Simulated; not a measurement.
# MnWO₄: crystal structure

MnWO₄ in the monoclinic space group P2/c; a = 4.714 Å, b = 5.694 Å, c = 4.963 Å and β = 90.9°. This is the relaxed structure, by PBEsol.

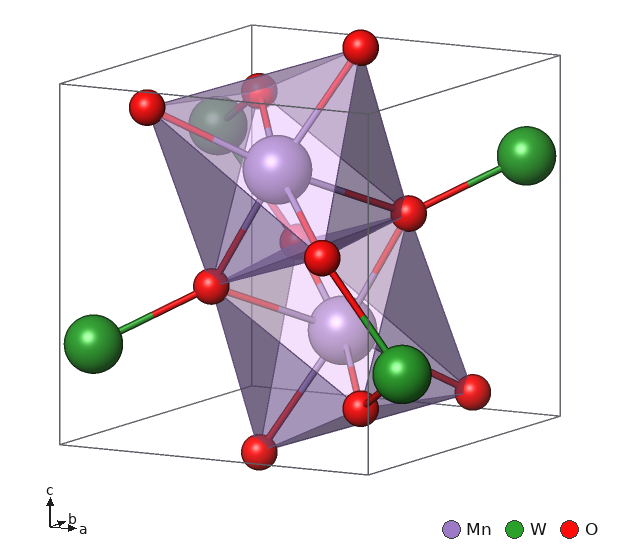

The Mn atoms sit inside the shaded polyhedra. The frame is the conventional cell. Atoms beyond the cell are drawn where they complete the neighbours of those inside.

Around each Mn lie six O, at the corners of a distorted octahedron, 2.07–2.16 Å away. Around each W lie six O, four at 1.81–1.92 Å and two at 2.11 Å. The MnO₆ octahedra share edges with one another. The bonds link all atoms into one three-dimensional net.

The conventional cell holds 2 formula units in 133.2 Å³, which makes a density of 7.55 g/cm³.

Run time: 11 s on 1 × NVIDIA GB200 (shared by up to 2 runs) with 16 threads of Arm Neoverse V2, shared host (cell relaxation, PBEsol, spin-polarised, MnWO4, 12 atoms, k-mesh 6×6×6, cutoff 420 eV).
